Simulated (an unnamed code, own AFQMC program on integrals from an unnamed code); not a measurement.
# ZrSiH3 (doublet): AFQMC on the coupled-cluster ladder, def2-SVP

Aim: compute ZrSiH3 (doublet) with auxiliary-field quantum Monte Carlo on the same integrals as coupled cluster, and set the energies side by side.

Program: unnamed code, Gaussian basis, and an in-house AFQMC program on its integrals; all values are calculated. Level of theory: def2-SVP, frozen cores. These are calculated values, not measurements.

The runs, in order: CCSD(T) on UHF; PBE (unrestricted); CCSDT(Q) on UHF; r2SCAN (unrestricted); PBE0 (unrestricted); B3LYP (unrestricted); wB97M-V (unrestricted); B2PLYP (unrestricted); Phaseless AFQMC, CISD trial on UHF; Phaseless AFQMC, single-determinant trial on UHF.

1 further run of the same task is left out (it didn't finish).

## Step 1: The geometry

The geometry is a PBE0/def2-TZVP stationary point (not a proven minimum). No spin-orbit coupling is included. Elements past krypton take def2 core potentials.

5 atoms, charge 0, spin multiplicity 2.

Atoms are counted from 1 here; the program's logs count them from 0.

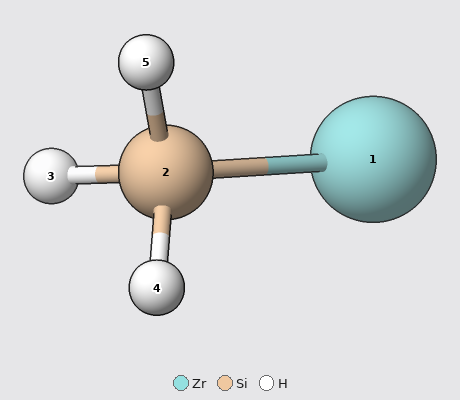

The structure; zirconium light teal, silicon light orange, hydrogen white; atoms are numbered from 1 in the order of the file.

As a file:

```
Zr    0.0002    0.0000    0.7001
Si    0.0039    0.0000   -1.9960
H    -1.4200    0.0000   -2.4751
H     0.6454    1.1943   -2.6364
H     0.6454   -1.1943   -2.6364
```

## Step 2: CCSD(T) on UHF

Input file in.yaml:

```yaml
crystal:
  periodic: [false, false, false]
  atoms:
    - {symbol: Zr, position_ang: [0.000228, 0.000000, 0.700135]}
    - {symbol: Si, position_ang: [0.003895, 0.000000, -1.996032]}
    - {symbol: H, position_ang: [-1.420000, 0.000000, -2.475091]}
    - {symbol: H, position_ang: [0.645437, 1.194272, -2.636447]}
    - {symbol: H, position_ang: [0.645437, -1.194272, -2.636447]}
basis:
  gaussian: {orbitals: def2-SVP}
magnetization: {spin_polarized: true, initial_magnetization: 1}
correlation: {method: ccsd_t, electrons: outside_noble_gas, hamiltonian_folder: ham}
```

Run with:

```
> dft run in.yaml --threads 1 --pin off --events-out ev --progress --plain --max-ram 24576MiB --backend cuda --devices 0, --max-vram 18GiB
```

The program printed, cut to the lines that bear on the results:

```text
Functional definition: HF
  name "HF"
  cite "Fock, Z. Phys. 61, 126 (1930) doi:10.1007/BF01340294"
  parent pbe
[...]
652 factors; integrals over basis functions are off by at most 1.1e-3 eV
[...]
mean field -9170.13196287 eV, -336.9961338969 hartree, gradient 7.2e-6 eV, S^2 1.659754; 35 other end points of the search recorded, 0 dependent functions left out
determinant -9170.13196287 eV, -336.9961338969 hartree, with singles and doubles -9175.26593517 eV, -337.1848038988 hartree
determinant -9170.12647981 eV, -336.9959323981 hartree, with singles and doubles -9175.26103937 eV, -337.1846239817 hartree
determinant -9170.09886065 eV, -336.9949174127 hartree, with singles and doubles -9175.20533594 eV, -337.1825769181 hartree
determinant -9170.08823589 eV, -336.9945269597 hartree, with singles and doubles -9175.19180742 eV, -337.1820797544 hartree
determinant -9170.03747582 eV, -336.9926615617 hartree, with singles and doubles -9175.10309447 eV, -337.1788196135 hartree
determinant -9170.00155612 eV, -336.9913415373 hartree, with singles and doubles -9175.09921136 eV, -337.1786769118 hartree
determinant -9169.96303116 eV, -336.9899257710 hartree, with singles and doubles -9174.97523025 eV, -337.1741206900 hartree
determinant -9169.86643236 eV, -336.9863758306 hartree, with singles and doubles -9174.95140790 eV, -337.1732452348 hartree
determinant -9169.85490986 eV, -336.9859523863 hartree, with singles and doubles -9174.93171512 eV, -337.1725215385 hartree
[...]
determinant -9170.00155612 eV, -336.9913415373 hartree, with singles and doubles -9175.14318188 eV, -337.1802927987 hartree
determinant -9169.96303116 eV, -336.9899257710 hartree, with singles and doubles -9175.05611912 eV, -337.1770933013 hartree
determinant -9169.86643236 eV, -336.9863758306 hartree, with singles and doubles -9175.04492053 eV, -337.1766817605 hartree
determinant -9169.85490986 eV, -336.9859523863 hartree, with singles and doubles -9175.01355413 eV, -337.1755290667 hartree
determinant -9169.84769616 eV, -336.9856872878 hartree, with singles and doubles -9175.02853128 eV, -337.1760794667 hartree
determinant -9169.84551694 eV, -336.9856072032 hartree, with singles and doubles -9175.08293249 eV, -337.1780786745 hartree
determinant -9169.80640123 eV, -336.9841697270 hartree, with singles and doubles -9175.02002768 eV, -337.1757669653 hartree
determinant -9169.67267195 eV, -336.9792552668 hartree, with singles and doubles -9175.15021397 eV, -337.1805512232 hartree
9 core orbitals not correlated: weight in the atoms' cores, before any rotation towards them, 0.999 or more for the frozen orbitals, at most 0.000 for the correlated occupied ones
reference -9170.13196287 eV, -336.9961338969 hartree; 6, 5 occupied and 49, 50 virtual orbitals, 652 factors
second order -4.04597627 eV of doubles, -0.00000000 eV of singles
cycle   1  -5.15950910 eV  change    2.7e-6 eV  update   8.5e-6
[...]
cycle   3  -5.15949724 eV  change    5.9e-6 eV  update   6.9e-6
perturbative correction -0.18286116 eV, -0.0067200236 hartree
WARN: the results are in doubt because among natural orbitals the method converges to other amplitudes
Total energy: -9175.47432127 eV, -337.1924619470 hartree
In doubt: among natural orbitals the method converges to other amplitudes
```

Wall time 48 s (1 × NVIDIA H100 80GB HBM3 with 1 thread of AMD EPYC 7R13 (Zen 3), shared host); peak host memory 1.7 GiB.

From the report: ⟨S²⟩ of the determinant 1.660 (pure doublet: 0.75); correlation -5.3424 eV; T1 0.037; largest double amplitude 0.09. The determinant is far from a pure spin state, so its energy mixes those of several spin states (harmless only where they are near-degenerate, as at dissociation). The program marks this result as in doubt; its last lines say why.

This run also writes the integrals to the folder ham.

## Step 3: PBE (unrestricted)

in.yaml, as its differences from that of step 2:

```diff
@@ -11,2 +11,3 @@
 magnetization: {spin_polarized: true, initial_magnetization: 1}
-correlation: {method: ccsd_t, electrons: outside_noble_gas, hamiltonian_folder: ham}
+hamiltonian: {xc: {name: PBE}}
+output: {orbitals: {seedname: orbitals}}
```

Run with:

```
> dft run in.yaml --threads 1 --pin off --events-out ev --progress --plain --max-ram 8192MiB --backend cpu
```

The program printed, cut to the lines that bear on the results:

```text
Functional definition: PBE
  name "PBE"
  cite "Perdew, Burke & Ernzerhof, Phys. Rev. Lett. 77, 3865 (1996) doi:10.1103/PhysRevLett.77.3865"
  parent pbe
[...]
648 factors; their error is unknown
[...]
mean field -9195.92922531 eV, -337.9441658054 hartree, gradient 4.3e-6 eV, S^2 1.594203; 31 other end points of the search recorded, 0 dependent functions left out
reference -9195.92926878 eV, -337.9441674028 hartree; 15, 14 occupied and 49, 50 virtual orbitals, 648 factors
Total energy: -9195.92926878 eV, -337.9441674028 hartree
```

Wall time 70 s (1 thread of AMD EPYC 7R13 (Zen 3), shared host); peak memory 1.7 GiB.

From the report: ⟨S²⟩ of the determinant 1.594 (pure doublet: 0.75). The determinant is far from a pure spin state, so its energy mixes those of several spin states (harmless only where they are near-degenerate, as at dissociation).

## Step 4: CCSDT(Q) on UHF

in.yaml, as its differences from that of step 3:

```diff
@@ -11,3 +11,2 @@
 magnetization: {spin_polarized: true, initial_magnetization: 1}
-hamiltonian: {xc: {name: PBE}}
-output: {orbitals: {seedname: orbitals}}
+correlation: {method: ccsdt_q, electrons: outside_noble_gas}
```

Run with:

```
> dft run in.yaml --threads 1 --pin off --events-out ev --progress --plain --max-ram 24576MiB --backend cuda --devices 0, --max-vram 18GiB
```

The program printed, cut to the lines that bear on the results:

```text
Functional definition: HF
  name "HF"
  cite "Fock, Z. Phys. 61, 126 (1930) doi:10.1007/BF01340294"
  parent pbe
[...]
1121 factors; integrals over basis functions are off by at most 2.0e-7 eV
[...]
mean field -9170.13198669 eV, -336.9961347720 hartree, gradient 3.2e-6 eV, S^2 1.659756; 33 other end points of the search recorded, 0 dependent functions left out
determinant -9170.13198669 eV, -336.9961347720 hartree, with singles and doubles -9175.26594309 eV, -337.1848041899 hartree
determinant -9170.12650365 eV, -336.9959332741 hartree, with singles and doubles -9175.26104697 eV, -337.1846242609 hartree
determinant -9170.09888288 eV, -336.9949182294 hartree, with singles and doubles -9175.20534334 eV, -337.1825771903 hartree
determinant -9170.08825797 eV, -336.9945277714 hartree, with singles and doubles -9175.19181538 eV, -337.1820800467 hartree
[...]
determinant -9169.80642594 eV, -336.9841706352 hartree, with singles and doubles -9175.02008773 eV, -337.1757691722 hartree
determinant -9169.67269532 eV, -336.9792561257 hartree, with singles and doubles -9175.15023007 eV, -337.1805518149 hartree
9 core orbitals not correlated: weight in the atoms' cores, before any rotation towards them, 0.999 or more for the frozen orbitals, at most 0.000 for the correlated occupied ones
reference -9170.13198669 eV, -336.9961347720 hartree; 6, 5 occupied and 49, 50 virtual orbitals, 1121 factors
second order -4.04599129 eV of doubles, -0.00000000 eV of singles
cycle   1  -4.74855374 eV  change   -7.0e-1 eV  update   9.0e-2
[...]
cycle  11  -5.42313238 eV  change   -3.5e-7 eV  update   3.6e-7
perturbative correction -0.01741726 eV, -0.0006400725 hartree
WARN: the results are in doubt because among natural orbitals the method converges to other amplitudes
Total energy: -9175.57253632 eV, -337.1960712834 hartree
In doubt: among natural orbitals the method converges to other amplitudes
```

Run time: 2.1 min. Hardware: 1 × NVIDIA H100 80GB HBM3 with 1 thread of AMD EPYC 7R13 (Zen 3), shared host; peak host memory 1.7 GiB.

From the report: ⟨S²⟩ of the determinant 1.660 (pure doublet: 0.75); correlation -5.4405 eV; T1 0.031; largest double amplitude 0.24. The determinant is far from a pure spin state, so its energy mixes those of several spin states (harmless only where they are near-degenerate, as at dissociation). Mind the lines of doubt at the end of the log.

## Step 5: r2SCAN (unrestricted)

in.yaml, as its differences from that of step 4:

```diff
@@ -11,2 +11,2 @@
 magnetization: {spin_polarized: true, initial_magnetization: 1}
-correlation: {method: ccsdt_q, electrons: outside_noble_gas}
+hamiltonian: {xc: {name: r2SCAN}}
```

Run with:

```
> dft run in.yaml --threads 1 --pin off --events-out ev --progress --plain --max-ram 8192MiB --backend cpu
```

The program printed, cut to the lines that bear on the results:

```text
Functional definition: r2SCAN
  name "r2SCAN"
  cite "Furness, Kaplan, Ning, Perdew & Sun, J. Phys. Chem. Lett. 11, 8208 (2020) doi:10.1021/acs.jpclett.0c02405"
  cite "Furness, Kaplan, Ning, Perdew & Sun, J. Phys. Chem. Lett. 11, 9248 (2020) doi:10.1021/acs.jpclett.0c03077"
  parent r2scan
[...]
648 factors; their error is unknown
[...]
mean field -9199.80963972 eV, -338.0867684048 hartree, gradient 3.9e-6 eV, S^2 1.663159; 17 other end points of the search recorded, 0 dependent functions left out
reference -9199.80966631 eV, -338.0867693820 hartree; 15, 14 occupied and 49, 50 virtual orbitals, 648 factors
Total energy: -9199.80966631 eV, -338.0867693820 hartree
```

Run time: 2.1 min. Hardware: 1 thread of AMD EPYC 7R13 (Zen 3), shared host; peak memory 1.7 GiB.

From the report: ⟨S²⟩ of the determinant 1.663 (pure doublet: 0.75). The determinant is far from a pure spin state, so its energy mixes those of several spin states (harmless only where they are near-degenerate, as at dissociation).

## Step 6: PBE0 (unrestricted)

in.yaml, as its differences from that of step 5:

```diff
@@ -11,2 +11,3 @@
 magnetization: {spin_polarized: true, initial_magnetization: 1}
-hamiltonian: {xc: {name: r2SCAN}}
+hamiltonian: {xc: {name: PBE0}}
+output: {orbitals: {seedname: orbitals}}
```

Launched as before.

The program printed, cut to the lines that bear on the results:

```text
Functional definition: PBE0
  name "PBE0"
  cite "Adamo & Barone, J. Chem. Phys. 110, 6158 (1999) doi:10.1063/1.478522"
  cite "Perdew, Burke & Ernzerhof, Phys. Rev. Lett. 77, 3865 (1996) doi:10.1103/PhysRevLett.77.3865"
  parent pbe
[...]
652 factors; integrals over basis functions are off by at most 1.1e-3 eV
[...]
mean field -9196.21441617 eV, -337.9546463764 hartree, gradient 3.1e-6 eV, S^2 1.612553; 6 other end points of the search recorded, 0 dependent functions left out
reference -9196.21444875 eV, -337.9546475735 hartree; 15, 14 occupied and 49, 50 virtual orbitals, 652 factors
Total energy: -9196.21444875 eV, -337.9546475735 hartree
```

It took 15 s on 1 thread of AMD EPYC 7R13 (Zen 3), shared host; peak memory 1.7 GiB.

From the report: ⟨S²⟩ of the determinant 1.613 (pure doublet: 0.75). The determinant is far from a pure spin state, so its energy mixes those of several spin states (harmless only where they are near-degenerate, as at dissociation).

[end of part 1 of 2]
